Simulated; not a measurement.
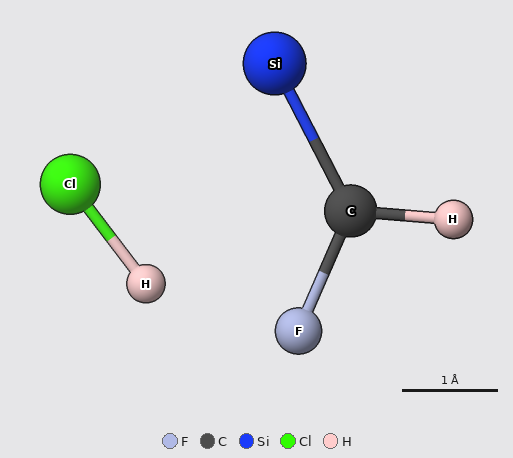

Fig. 1: The input geometry (ball-and-stick view, seen on its broad side). Bond lengths as drawn: Cl–H 1.31 Å, C–F 1.39 Å, C–H 1.09 Å and C–Si 1.75 Å.

# CH₂ClFSi: single-point calculation

The run: single-point calculation of CH₂ClFSi. Method and program: RHF-CCSD(T), frozen core/def2-TZVPP.

The geometry comes from this level: PBE0-D4/def2-TZVP.

**Log**
```
Functional definition: HF
  name "HF"
  cite "Fock, Z. Phys. 61, 126 (1930) doi:10.1007/BF01340294"
  parent pbe
  exchange = exact_x
  correlation = 0
1059 factors; integrals over basis functions are off by at most 1.3e-3 eV
mean field evaluation 1: about -24130.4948 eV, gradient 2.6e1 eV
mean field evaluation 2: about -24130.7257 eV, gradient 2.6e1 eV
mean field evaluation 4: about -24132.8329 eV, gradient 3.4e0 eV
mean field evaluation 8: about -24132.8991 eV, gradient 3.4e-1 eV
mean field evaluation 16: about -24132.9001 eV, gradient 2.0e-6 eV
mean field -24132.90006772 eV, -886.8677196217 hartree, gradient 2.0e-6 eV, S^2 0.000000; 0 other end points of the search recorded, 0 dependent functions left out; unrestricted orbitals would lower it
12 core orbitals not correlated: weight in the atoms' cores, before any rotation towards them, 1.000 or more for the frozen orbitals, at most 0.000 for the correlated occupied ones
reference -24132.90006772 eV, -886.8677196217 hartree; 12, 12 occupied and 150, 150 virtual orbitals, 1059 factors
second order -19.66058603 eV of doubles, -0.00000000 eV of singles
cycle   1  -20.00604427 eV  change   -3.5e-1 eV  update   1.1e-1
cycle   2  -20.50793679 eV  change   -5.0e-1 eV  update   3.7e-2
cycle   3  -20.64684115 eV  change   -1.4e-1 eV  update   2.1e-2
cycle   4  -20.63590256 eV  change    1.1e-2 eV  update   5.7e-3
cycle   5  -20.63234889 eV  change    3.6e-3 eV  update   3.0e-3
cycle   6  -20.63417142 eV  change   -1.8e-3 eV  update   1.0e-3
cycle   7  -20.63400304 eV  change    1.7e-4 eV  update   5.0e-4
cycle   8  -20.63385301 eV  change    1.5e-4 eV  update   1.8e-4
cycle   9  -20.63393205 eV  change   -7.9e-5 eV  update   6.9e-5
cycle  10  -20.63393969 eV  change   -7.6e-6 eV  update   2.3e-5
```

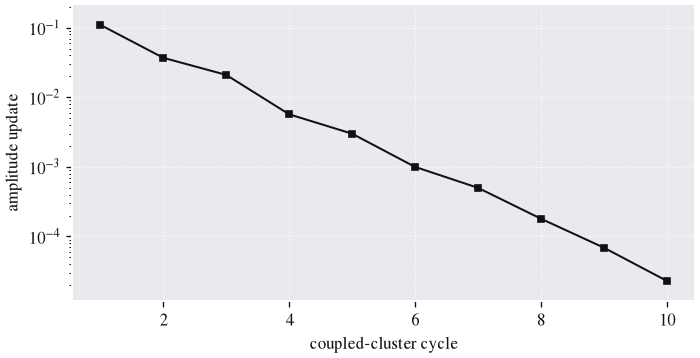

Fig. 2: Convergence of the coupled-cluster equations: amplitude update against the coupled-cluster cycle. The residual falls at every step.

```
perturbative correction -0.90662379 eV, -0.0333178096 hartree
Total energy: -24154.44063120 eV, -887.6593207287 hartree
```

This output came from the following input.

**The input**
```yaml
crystal:
  periodic: [false, false, false]
  atoms:
    - {symbol: F, position_ang: [0.663167, -1.602601, 0.064561]}
    - {symbol: C, position_ang: [0.534275, -0.222720, 0.046256]}
    - {symbol: Si, position_ang: [-0.917345, 0.748785, 0.009515]}
    - {symbol: Cl, position_ang: [-2.187622, -1.424333, 0.012588]}
    - {symbol: H, position_ang: [1.525154, 0.229407, 0.058329]}
    - {symbol: H, position_ang: [-0.984399, -1.952587, 0.039809]}
basis:
  gaussian: {orbitals: def2-TZVPP}
correlation: {method: ccsd_t}
```

Command:
```bash
dft run in.yaml --threads 2 --pin off --events-out ev --progress --plain --max-ram 4352MiB
```

**Key numbers**

- outcome: converged
- total energy: −24154.4406 eV
- mean-field energy: −24132.9001 eV
- CCSD correlation: −20.6339 eV
- (T) correction: −0.9066 eV
- T1 diagnostic: 0.014
- SCF solution under orbital rotations: stable within restricted orbitals
- hardware: 2 threads of Arm Neoverse V1, 95 GiB of memory available, shared host
- wall time: 48 s (CPU time 95 s)
- peak memory: 1.5 GiB
